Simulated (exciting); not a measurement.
**Core excitons at the O K edge of Li3ClO**

How far do the exchange and direct terms reshape the O K edge of Li3ClO?

Method: X-ray absorption, core-level Bethe-Salpeter equation, exchange and statically screened direct term, Tamm-Dancoff, all-electron LAPW+lo LDA, in exciting sodium.

## 1. Starting point

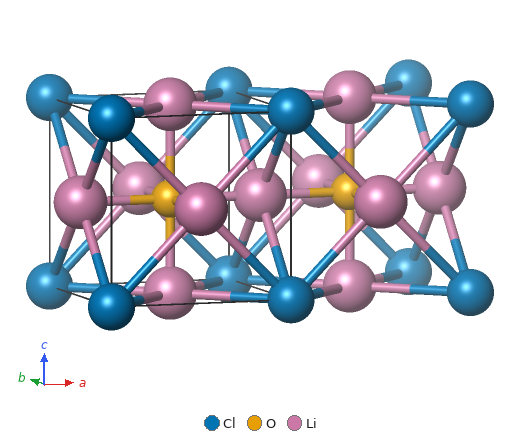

The starting structure, seen slightly off an axis (chlorine blue, oxygen orange, lithium pink). 2×1×1 cells are drawn. Some periodic images of atoms are drawn too.

As a file:

```xyz
5
Lattice="3.9083 0.0000 0.0000 0.0000 3.9083 0.0000 0.0000 0.0000 3.9083" Properties=species:S:1:pos:R:3 pbc="T T T"
Cl    0.0000    0.0000    0.0000
O     1.9542    1.9542    1.9542
Li    1.9542    1.9542    0.0000
Li    1.9542    0.0000    1.9542
Li    0.0000    1.9542    1.9542
```

Differences between curves are given as r.m.s. difference over r.m.s. height.

## 2. Ground state

The species files are the program's own, with muffin-tin radii set in the input.

input.xml

```
<input>
  <title>Li3ClO</title>
  <structure speciespath="." autormt="false" epslat="1.0e-5">
    <crystal>
      <basevect>7.3856865314 0.0000000000 0.0000000000</basevect>
      <basevect>0.0000000000 7.3856865314 0.0000000000</basevect>
      <basevect>0.0000000000 0.0000000000 7.3856865314</basevect>
    </crystal>
    <species speciesfile="Cl.xml" rmt="2.300">
      <atom coord="0.0000000000 0.0000000000 0.0000000000"/>
    </species>
    <species speciesfile="O.xml" rmt="1.678">
      <atom coord="0.5000000000 0.5000000000 0.5000000000"/>
    </species>
    <species speciesfile="Li.xml" rmt="1.904">
      <atom coord="0.5000000000 0.5000000000 0.0000000000"/>
      <atom coord="0.5000000000 0.0000000000 0.5000000000"/>
      <atom coord="0.0000000000 0.5000000000 0.5000000000"/>
    </species>
  </structure>
  <groundstate do="fromscratch" xctype="LDA_PW" ngridk="4 4 4" rgkmax="7" gmaxvr="14" nempty="8" swidth="0.001" maxscl="100" epsengy="1e-5"/>
</input>
```

Started as:

```sh
$ OMP_NUM_THREADS=1 mpirun -n 4 exciting
```

Numbers of over 12 decimals in the logs are rounded to 6 here.

The log of the run:

```text
EXCITING SODIUM started
********************************************************************************
* Ground-state run starting from atomic densities                              *
********************************************************************************
+ Starting initialization                                                      +
[... lattice and species ...]
 Spin treatment                             :    spin-unpolarised
 Number of Bravais lattice symmetries       :      48
[...]
+ Self-consistent loop stopped                                                 +
 STATE.OUT is written
********************************************************************************
* Groundstate module stopped                                                   *
********************************************************************************
 Total time spent (seconds)                 :        43.52
- CAUTION! Warnings have been written in file WARNING.OUT !                    -
| EXCITING SODIUM stopped                                                      =
[key lines of the parts left out:]
Total energy                               :      -557.51782485
Fermi energy                               :         0.11742869
```

Wall time 45 s (4 MPI ranks of Intel Xeon at 2.70GHz, shared host).

The warnings file holds hints only, no warning.

The mesh shows a gap of 4.62 eV. Core levels (Dirac, from the valence top):

```tsv
atom	level	energy (eV)
Cl	1s1/2	-2734.3
Cl	2s1/2	-244.4
Cl	2p1/2	-185.4
Cl	2p3/2	-183.8
O	1s1/2	-498.8
```

## 3. A richer basis for the empty states

Each species file gets more local orbitals, built from u and its energy derivative at 0.15 Ha and u at 0.9 Ha.

input.xml is that of step 2.

SPECIES.xml, added lines

```
<lo l="L">  <!-- L = 0, 1, 2 -->
  <wf matchingOrder="0" trialEnergy="0.1500" searchE="false"/>
  <wf matchingOrder="1" trialEnergy="0.1500" searchE="false"/>
  <wf matchingOrder="0" trialEnergy="0.9000" searchE="false"/>
</lo>
```

Started as:

```sh
$ OMP_NUM_THREADS=1 mpirun -n 4 exciting
```

The log of the run:

```text
EXCITING SODIUM started
********************************************************************************
* Ground-state run starting from atomic densities                              *
********************************************************************************
+ Starting initialization                                                      +
[... lattice and species ...]
 Spin treatment                             :    spin-unpolarised
 Number of Bravais lattice symmetries       :      48
[...]
+ Self-consistent loop stopped                                                 +
 STATE.OUT is written
********************************************************************************
* Groundstate module stopped                                                   *
********************************************************************************
 Total time spent (seconds)                 :        40.51
- CAUTION! Warnings have been written in file WARNING.OUT !                    -
| EXCITING SODIUM stopped                                                      =
[key lines of the parts left out:]
Total energy                               :      -557.51868162
Fermi energy                               :         0.11716032
```

The job ended after 42 s (4 MPI ranks).

Against the first ground state the total energy moves by -5 meV an atom and the gap by -0.05 eV.

## 4. Screening, kernels and BSE for O atom 2

The absorber has 6 Li at 1.95 Å (octahedral, site symmetry m-3m).

Edit input.xml of step 3 so:

```diff
@@ -20,3 +20,20 @@
   </structure>
-  <groundstate do="fromscratch" xctype="LDA_PW" ngridk="4 4 4" rgkmax="7" gmaxvr="14" nempty="8" swidth="0.001" maxscl="100" epsengy="1e-5"/>
+  <groundstate do="skip" xctype="LDA_PW" ngridk="4 4 4" rgkmax="7" gmaxvr="14" nempty="8" swidth="0.001" maxscl="100" epsengy="1e-5"/>
+  <xs xstype="BSE" ngridk="4 4 4" ngridq="4 4 4" vkloff="0.097 0.273 0.493" rgkmax="7" nempty="26" gqmax="3" lmaxapwwf="5" lmaxemat="2" broad="0.01654" tevout="true">
+    <energywindow intv="18.056 19.673" points="439"/>
+    <screening screentype="full" nempty="46"/>
+    <BSE xas="true" xasspecies="2" xasatom="1" xasedge="K" bsetype="singlet" nstlxas="1 22"/>
+    <qpointset>
+      <qpoint>0 0 0</qpoint>
+    </qpointset>
+    <plan>
+      <doonly task="xsgeneigvec"/>
+      <doonly task="writepmatxs"/>
+      <doonly task="scrgeneigvec"/>
+      <doonly task="scrwritepmat"/>
+      <doonly task="screen"/>
+      <doonly task="scrcoulint"/>
+      <doonly task="exccoulint"/>
+    </plan>
+  </xs>
 </input>
```

input.xml for the last start (plan only)

```
  <plan>
    <doonly task="bse"/>
  </plan>
```

Started as:

```sh
$ OMP_NUM_THREADS=1 mpirun -n 4 exciting
$ OMP_NUM_THREADS=4 exciting
```

The log of the run:

```text
| EXCITING SODIUM started for task xsgeneigvec ( 301)                          =
One-shot GS runs for BSE calculations
One-shot GS runs for k+qmt/2 grids
Info(xsgeneigvec): Generating eigenvectors for Q-point      1
Info(xsgeneigvec): Generation of eigenvectors finished
| EXCITING SODIUM started for task writepmatxs ( 320)                          =
Info(writepmatxs): Momentum matrix elements finished
| EXCITING SODIUM started for task scrgeneigvec ( 401)                         =
One-shot GS runs for BSE calculations
One-shot GS runs for k+qmt/2 grids
[...]
Info(setup_bse_block): Setting up RR part of hamiltonian
Info(setup_bse_block): Singlet spin state
Info(bse): Diagonalizing RR Hamiltonian (TDA)
Info(bse): Invoking Lapack routine ZHEEVR
      2816 eigen solutions found in the interval:
         i1=       1 i2=    2816
Info(bse): Writing excition energies and oscillator strengths to text file.
Info(makespectrum_dist): Making spectrum using formula for coupling with time reversed AR basis.
Info(makespectrum_dist): Using formalism for vanishing momentum transfer.
Info(writederived): Writing quantities derived from the macroscopic dielectric function.
Info(bselauncher): Spectrum finished for iqmt=  1
Info(bselauncher): All done for BSE type singlet
```

Run time: 14 min. Hardware: 4 MPI ranks.

Wall time by task: xsgeneigvec 9 s, writepmatxs 9.7 s, scrgeneigvec 11 s, scrwritepmat 7.3 s, screen 1.8 min, scrcoulint 4.9 min, exccoulint 6.1 min, bse 33 s.

The O K spectrum of O atom 2 (energy from the Kohn–Sham onset, core level to the lowest empty state found on the meshes used, 503.32 eV; the ground-state mesh sets it, and the shifted mesh has its lowest transition 0.30 eV above it; Im ε scaled to the maximum of the singlet run; cut below the end of the band set):

```tsv
E (eV)	Im ε
-4.0	0.03
-3.0	0.05
-2.0	0.10
-1.0	0.42
0.0	0.72
1.0	0.56
2.0	0.87
3.0	0.38
4.0	0.18
5.0	0.14
6.0	0.23
7.0	0.24
8.0	0.28
9.0	0.38
10.0	0.46
11.0	0.30
12.0	0.24
13.0	0.22
14.0	0.13
15.0	0.12
```

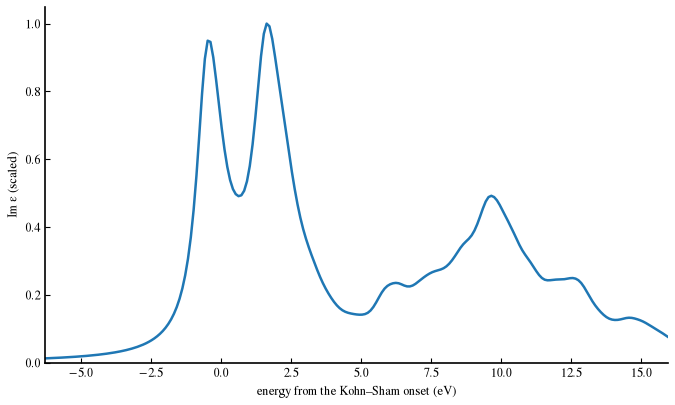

The O K edge of O atom 2.

Maxima (height): -0.5 eV (0.95), 1.6 eV (1.00) and 9.7 eV (0.49).

The Hamiltonian has 2816 rows. The lowest groups of eigenvalues and the brightest ones, on the scale above (the program counts from the shifted mesh's onset, 0.30 eV higher). Core spinors bring spin-forbidden partners, so dark means forbidden by spin or by symmetry, and the shifted mesh splits states that symmetry would keep together:

```tsv
energy (eV)	states within 10 meV	relative strength
-0.992	2	7.1e-4
-0.702	2	0.0028
-0.621	2	6.4e-4
-0.555	1	dark
-0.540	2	0.92
-0.520	1	0.84
-0.454	1	1.00
-0.186	2	0.25
1.492	4	0.51
1.719	3	0.26
1.744	4	0.30
```

## 5. Independent particles

Edit input.xml of step 4 so:

```diff
@@ -24,3 +24,3 @@
     <screening screentype="full" nempty="46"/>
-    <BSE xas="true" xasspecies="2" xasatom="1" xasedge="K" bsetype="singlet" nstlxas="1 22"/>
+    <BSE xas="true" xasspecies="2" xasatom="1" xasedge="K" bsetype="IP" nstlxas="1 22"/>
     <qpointset>
@@ -29,9 +29,3 @@
     <plan>
-      <doonly task="xsgeneigvec"/>
-      <doonly task="writepmatxs"/>
-      <doonly task="scrgeneigvec"/>
-      <doonly task="scrwritepmat"/>
-      <doonly task="screen"/>
-      <doonly task="scrcoulint"/>
-      <doonly task="exccoulint"/>
+      <doonly task="bse"/>
     </plan>
```

Started as:

```sh
$ OMP_NUM_THREADS=4 exciting
```

The log of the run:

```text
| EXCITING SODIUM started for task bse ( 445)                                  =
Info(bselauncher): Init time:    0.535710
Info(bselauncher): Setting up and diagonalizing BSE Hamiltonian.
Info(bselauncher): Using momentum transfer vectors from list :   1 to  1
Info(bselauncher): Distributing qmt-points over   1 processes.
Info(bselauncher): BSE type: IP
Info(bselauncher): Momentum transfer list index: iqmt=  1
Info(bselauncher): Momentum transfer: vqmtl=   0.000   0.000   0.000
Info(bse): Inspecting occupations...
Info(setranges_modxs): Number of non-reduced k-points:       64
[...]
highest unoccupied state:  33
  Opening gap with a scissor of:      0.000/H      0.000/eV
Info(select_transitions): Number of participating transitions:    2816
Info(bse): Selecting transitions...
Info(bse):bsegap (eV):   503.623790
Info(bse): IP requested, nothing much to do
Info(bse): Writing excition energies and oscillator strengths to text file.
Info(makespectrum_dist): Making spectrum using formula for coupling with time reversed AR basis.
Info(makespectrum_dist): Using formalism for vanishing momentum transfer.
Info(writederived): Writing quantities derived from the macroscopic dielectric function.
Info(bselauncher): Spectrum finished for iqmt=  1
Info(bselauncher): All done for BSE type IP
```

Wall time 3 s (4 threads).

Maxima (height): 1.3 eV (0.25), 4.5 eV (0.80), 7.3 eV (0.29), 12.0 eV (0.51) and 14.1 eV (0.59). Against the singlet run the r.m.s. difference is 88 %. Moving the earlier curve by +2.9 eV leaves 46 %. The highest maximum lies at 4.5 eV (0.80), against 1.6 eV (1.00).

## 6. Exchange alone

Edit input.xml of step 5 so:

```diff
@@ -24,3 +24,3 @@
     <screening screentype="full" nempty="46"/>
-    <BSE xas="true" xasspecies="2" xasatom="1" xasedge="K" bsetype="IP" nstlxas="1 22"/>
+    <BSE xas="true" xasspecies="2" xasatom="1" xasedge="K" bsetype="RPA" nstlxas="1 22"/>
     <qpointset>
```

Started as:

```sh
$ OMP_NUM_THREADS=4 exciting
```

The log of the run:

```text
| EXCITING SODIUM started for task bse ( 445)                                  =
Info(bselauncher): Init time:    0.753634
Info(bselauncher): Setting up and diagonalizing BSE Hamiltonian.
Info(bselauncher): Using momentum transfer vectors from list :   1 to  1
Info(bselauncher): Distributing qmt-points over   1 processes.
Info(bselauncher): BSE type: RPA
Info(bselauncher): Momentum transfer list index: iqmt=  1
Info(bselauncher): Momentum transfer: vqmtl=   0.000   0.000   0.000
Info(bse): Inspecting occupations...
Info(setranges_modxs): Number of non-reduced k-points:       64
[...]
Info(setup_bse_block): Setting up RR part of hamiltonian
Info(setup_bse_block): Using RPA approximation
Info(bse): Diagonalizing RR Hamiltonian (TDA)
Info(bse): Invoking Lapack routine ZHEEVR
      2816 eigen solutions found in the interval:
         i1=       1 i2=    2816
Info(bse): Writing excition energies and oscillator strengths to text file.
Info(makespectrum_dist): Making spectrum using formula for coupling with time reversed AR basis.
Info(makespectrum_dist): Using formalism for vanishing momentum transfer.
Info(writederived): Writing quantities derived from the macroscopic dielectric function.
Info(bselauncher): Spectrum finished for iqmt=  1
Info(bselauncher): All done for BSE type RPA
```

Elapsed: 30 s, on 4 threads.

Maxima (height): 1.3 eV (0.24), 4.5 eV (0.78), 7.3 eV (0.29), 12.1 eV (0.50) and 14.2 eV (0.60). Against the independent-particle run the r.m.s. difference is 3 %.

## 7. Another input

In this try the input is made faulty on purpose, to show what that does.

Edit input.xml of step 6 so:

```diff
@@ -21,6 +21,6 @@
   <groundstate do="skip" xctype="LDA_PW" ngridk="4 4 4" rgkmax="7" gmaxvr="14" nempty="8" swidth="0.001" maxscl="100" epsengy="1e-5"/>
-  <xs xstype="BSE" ngridk="4 4 4" ngridq="4 4 4" vkloff="0.097 0.273 0.493" rgkmax="7" nempty="26" gqmax="3" lmaxapwwf="5" lmaxemat="2" broad="0.01654" tevout="true">
+  <xs xstype="BSE" ngridk="4 4 4" ngridq="4 4 4" vkloff="0.097 0.273 0.493" rgkmax="7" nempty="26" gqmax="0.6" lmaxapwwf="5" lmaxemat="2" broad="0.01654" tevout="true">
     <energywindow intv="18.056 19.673" points="439"/>
     <screening screentype="full" nempty="46"/>
-    <BSE xas="true" xasspecies="2" xasatom="1" xasedge="K" bsetype="RPA" nstlxas="1 22"/>
+    <BSE xas="true" xasspecies="2" xasatom="1" xasedge="K" bsetype="singlet" nstlxas="1 22"/>
     <qpointset>
@@ -29,3 +29,6 @@
     <plan>
-      <doonly task="bse"/>
+      <doonly task="xsgeneigvec"/>
+      <doonly task="screen"/>
+      <doonly task="scrcoulint"/>
+      <doonly task="exccoulint"/>
     </plan>
```

Started as:

```sh
$ OMP_NUM_THREADS=1 mpirun -n 4 exciting
```

The log of the run:

```text
| EXCITING SODIUM started for task xsgeneigvec ( 301)                          =
One-shot GS runs for BSE calculations
One-shot GS runs for k+qmt/2 grids
Info(xsgeneigvec): Generating eigenvectors for Q-point      1
Info(xsgeneigvec): Generation of eigenvectors finished
| EXCITING SODIUM started for task screen ( 430)                               =
Info(screenlauncher): Calculating screening for unshifted q-grid.
Info(screenlauncher): Number of q points:      10
Info(screenlauncher): lowest (partially)  unoccupied state:     12
Info(screenlauncher): highest (partially) occupied state  :     11
Info(screenlauncher): number of occupied states considered:   11
Info(screenlauncher): number of unoccupied states considered:   47
Info(screenlauncher): Starting loop over q-points
Program received signal SIGSEGV: Segmentation fault - invalid memory reference.
signal 11 (Segmentation fault).
```

Run time: 14 s. Hardware: 4 MPI ranks.

The run ended with an error.

What this input changed: cutoff of the kernels (bohr⁻¹) from 3 to 0.6.

## 8. Coarser mesh

Changed against the first singlet run: k mesh from 4×4×4 to 2×2×2.

Edit input.xml of step 7 so:

```diff
@@ -21,3 +21,3 @@
   <groundstate do="skip" xctype="LDA_PW" ngridk="4 4 4" rgkmax="7" gmaxvr="14" nempty="8" swidth="0.001" maxscl="100" epsengy="1e-5"/>
-  <xs xstype="BSE" ngridk="4 4 4" ngridq="4 4 4" vkloff="0.097 0.273 0.493" rgkmax="7" nempty="26" gqmax="0.6" lmaxapwwf="5" lmaxemat="2" broad="0.01654" tevout="true">
+  <xs xstype="BSE" ngridk="2 2 2" ngridq="2 2 2" vkloff="0.097 0.273 0.493" rgkmax="7" nempty="26" gqmax="3" lmaxapwwf="5" lmaxemat="2" broad="0.01654" tevout="true">
     <energywindow intv="18.056 19.673" points="439"/>
@@ -30,2 +30,5 @@
       <doonly task="xsgeneigvec"/>
+      <doonly task="writepmatxs"/>
+      <doonly task="scrgeneigvec"/>
+      <doonly task="scrwritepmat"/>
       <doonly task="screen"/>
```

input.xml for the last start (plan only)

```
  <plan>
    <doonly task="bse"/>
  </plan>
```

Started as:

```sh
$ OMP_NUM_THREADS=1 mpirun -n 4 exciting
$ OMP_NUM_THREADS=4 exciting
```

The log of the run:

```text
| EXCITING SODIUM started for task xsgeneigvec ( 301)                          =
One-shot GS runs for BSE calculations
One-shot GS runs for k+qmt/2 grids
Info(xsgeneigvec): Generating eigenvectors for Q-point      1
Info(xsgeneigvec): Generation of eigenvectors finished
| EXCITING SODIUM started for task writepmatxs ( 320)                          =
Info(writepmatxs): Momentum matrix elements finished
| EXCITING SODIUM started for task scrgeneigvec ( 401)                         =
One-shot GS runs for BSE calculations
One-shot GS runs for k+qmt/2 grids
[...]
Info(setup_bse_block): Setting up RR part of hamiltonian
Info(setup_bse_block): Singlet spin state
Info(bse): Diagonalizing RR Hamiltonian (TDA)
Info(bse): Invoking Lapack routine ZHEEVR
       352 eigen solutions found in the interval:
         i1=       1 i2=     352
Info(bse): Writing excition energies and oscillator strengths to text file.
Info(makespectrum_dist): Making spectrum using formula for coupling with time reversed AR basis.
Info(makespectrum_dist): Using formalism for vanishing momentum transfer.
Info(writederived): Writing quantities derived from the macroscopic dielectric function.
Info(bselauncher): Spectrum finished for iqmt=  1
Info(bselauncher): All done for BSE type singlet
```

Wall time 98 s (4 MPI ranks).

These settings are cheaper. Against the singlet run the r.m.s. difference is 22 %. The highest maximum lies at 1.3 eV (1.04), against 1.6 eV (1.00). The first bright state moves from -0.54 to -0.76 eV. The lowest bare transition of this run lies at 0.86 eV, against 0.30. A coarse mesh samples few band energies, and it inflates the long-range part of the attraction.

```tsv
E (eV)	first run	this run
-4.0	0.03	0.03
-3.0	0.05	0.05
-2.0	0.10	0.11
-1.0	0.42	0.54
0.0	0.72	0.43
1.0	0.56	0.82
2.0	0.87	0.91
3.0	0.38	0.37
4.0	0.18	0.15
5.0	0.14	0.16
6.0	0.23	0.27
7.0	0.24	0.23
8.0	0.28	0.20
9.0	0.38	0.43
10.0	0.46	0.53
11.0	0.30	0.33
12.0	0.24	0.24
13.0	0.22	0.13
14.0	0.13	0.16
15.0	0.12	0.12
```

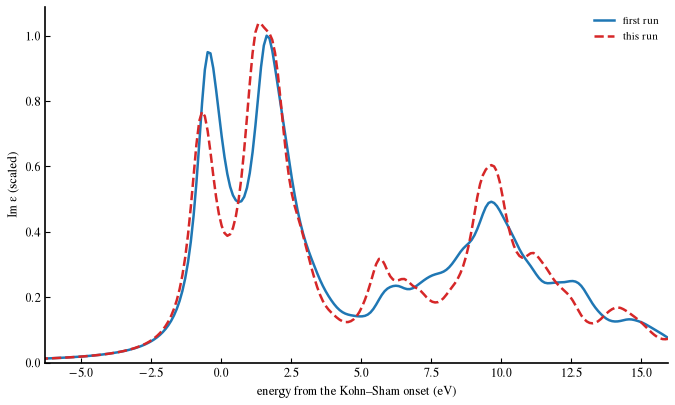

This run beside the first singlet run.

## 9. From independent particles to the full kernel

```tsv
level	curve passes 0.15 (eV)	highest maximum (eV)	its height
IP	0.7	4.5	0.80
RPA	0.8	4.5	0.78
singlet	-1.6	1.6	1.00
```

```tsv
E (eV)	IP	RPA	singlet
-4.0	0.01	0.01	0.03
-3.0	0.01	0.01	0.05
-2.0	0.02	0.02	0.10
-1.0	0.03	0.02	0.42
0.0	0.06	0.06	0.72
1.0	0.21	0.20	0.56
2.0	0.17	0.16	0.87
3.0	0.27	0.25	0.38
4.0	0.63	0.60	0.18
5.0	0.61	0.62	0.14
6.0	0.23	0.23	0.23
7.0	0.28	0.28	0.24
8.0	0.25	0.25	0.28
9.0	0.22	0.22	0.38
10.0	0.23	0.22	0.46
11.0	0.38	0.37	0.30
12.0	0.51	0.50	0.24
13.0	0.42	0.42	0.22
14.0	0.58	0.58	0.13
15.0	0.36	0.37	0.12
```

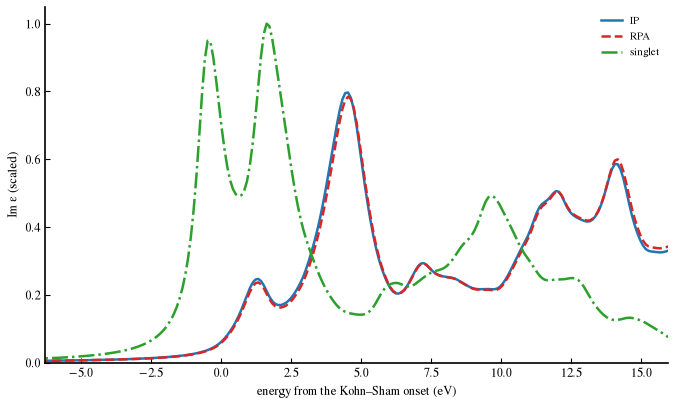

The spectrum at each level.

## 10. Outcome

```json
{
  "absorber and edge": "O K, atom 2",
  "surroundings": "6 Li at 1.95 Å (octahedral, site symmetry m-3m)",
  "first bright state": "-0.54 eV from the Kohn–Sham onset, on this mesh",
  "highest maximum": "1.6 eV",
  "cost of the BSE run": "14 min on 4 MPI ranks of Intel Xeon at 2.70GHz, shared host; the last task ran on as many threads"
}
```

What this shows: Is a core exciton bound? Yes on this mesh: the first bright state (over 5 % of the brightest) lies at -0.54 eV from the Kohn–Sham onset and at -0.84 eV from the lowest bare transition of its own mesh; weaker or dark states reach down to -0.99 eV. Exchange alone changes the independent-particle spectrum by 3 % r.m.s. With 64 k points the binding energies are rough, and fine structure above the first lines is partly noise of the mesh. The kernel cutoff is low for a compact core orbital, so the effect of exchange is a lower bound. The zero comes from the unshifted 4×4×4 ground-state mesh; it is exact only where the band minimum lies on that mesh. The Kohn–Sham onset, 503 eV, is no photon energy: the scale needs a rigid shift. No quasiparticle correction widens the gap or stretches the bands. Vibrations and energy-dependent lifetimes are left out. The structure is a Materials Project entry, computed there, and may be a hypothetical form.

[Banner, clock and machine lines of the logs are left out without a mark of their own.]

[Logs are printed without paths, hosts, clocks, repeated set-up lines and the standing remarks that a program may print on its own settings, such as how far it seeks lower states.]

[Hosts, paths, dates, database ids (printed as entryN), source tags and the programs' standing remarks are cut or masked in the printed files.]
